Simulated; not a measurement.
# Charge states of Cs_i in CsBr

A Cs interstitial, placed in a void with 4 neighbours (Cs_i) in CsBr (Pm3̄m), in a supercell of 54 atoms. The total energies were computed with PBEsol. Zero on the horizontal axis is the valence edge.

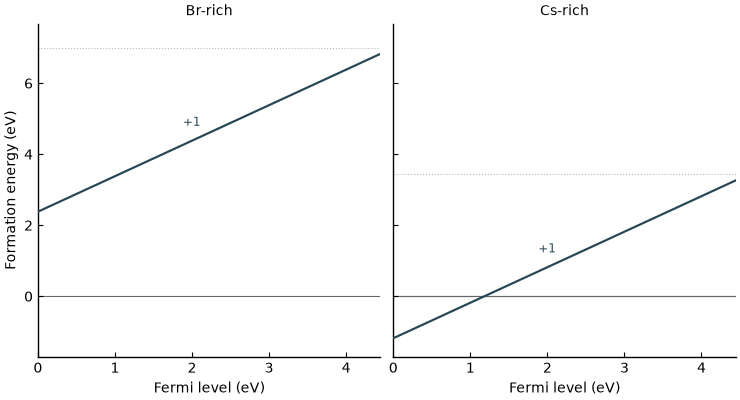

Of the charge states that were run, from +1 to −1, +1 is the lowest for every Fermi level in the gap, so no transition level lies there. Going from Br-rich to Cs-rich conditions lowers all formation energies by 3.56 eV and leaves the transition levels where they are. Dotted lines continue the other charge states. Under Cs-rich conditions the energy falls below zero for some positions of the Fermi level, where the crystal would take up the defect by itself. Compounds other than the host aren't considered in these limits. Charge states from +1 to −1 were run. In charge state −1 carriers would sit in a band of the host, so it is left out. Only this site was run; in some charge states another one may be lower. Charged states carry corrections for the periodic images and the potential's zero, of up to 0.37 eV. PBEsol gives a gap of 4.45 eV, probably less than the measured one, and it can misplace deep levels by an eV or more.

Wall times in the study that this comes from, which may hold more runs than are used here, all on 4 threads of Arm Neoverse V2, shared host:

| run | level | formula | atoms | charge | k-mesh | cutoff | runs | wall time |
| --- | --- | --- | --- | --- | --- | --- | --- | --- |
| relaxation of atoms | PBEsol | Cs28Br27 | 55 | -1 | 1×1×1 | 420 eV | 1 | 4.8 min |
| relaxation of atoms | PBEsol, spin-polarised | Cs28Br27 | 55 | 0 | 1×1×1 | 420 eV | 1 | 7.1 min |
| relaxation of atoms | PBEsol | Cs28Br27 | 55 | +1 | 1×1×1 | 420 eV | 1 | 4.3 min |
| relaxation of atoms | PBEsol, spin-polarised | Cs28Br27 | 55 | -1 | 1×1×1 | 420 eV | 1 | 17 min |
| SCF and bands | PBEsol | CsBr | 2 | 0 | 3×3×3 | 420 eV | 1 | 1.3 s |
| SCF, from a saved state | PBEsol | Cs28Br27 | 55 | -1 | 2×2×2 | 420 eV | 1 | 2.8 min |
| SCF, from a saved state | PBEsol, spin-polarised | Cs28Br27 | 55 | 0 | 2×2×2 | 420 eV | 3 | 6.1 to 7.2 min each |
| SCF and fields at the nuclei, from a saved state | PBEsol, spin-polarised | Cs28Br27 | 55 | 0 | 2×2×2 | 420 eV | 1 | 5.8 min |
| SCF, from a saved state | PBEsol | Cs28Br27 | 55 | +1 | 2×2×2 | 420 eV | 1 | 2.6 min |
| SCF and fields at the nuclei, from a saved state | PBEsol, spin-polarised | Cs28Br27 | 55 | -1 | 2×2×2 | 420 eV | 1 | 6 min |
| SCF and bands | PBEsol | CsBr | 2 | 0 | 6×6×6 | 420 eV | 1 | 0.93 s |
| place-levels (post-processing) | PBEsol | Cs28Br27 | 55 | 0 | – | – | 1 | 0.38 s |

Each time is that of one step. Some steps read the files of earlier runs, which need not all be listed here.
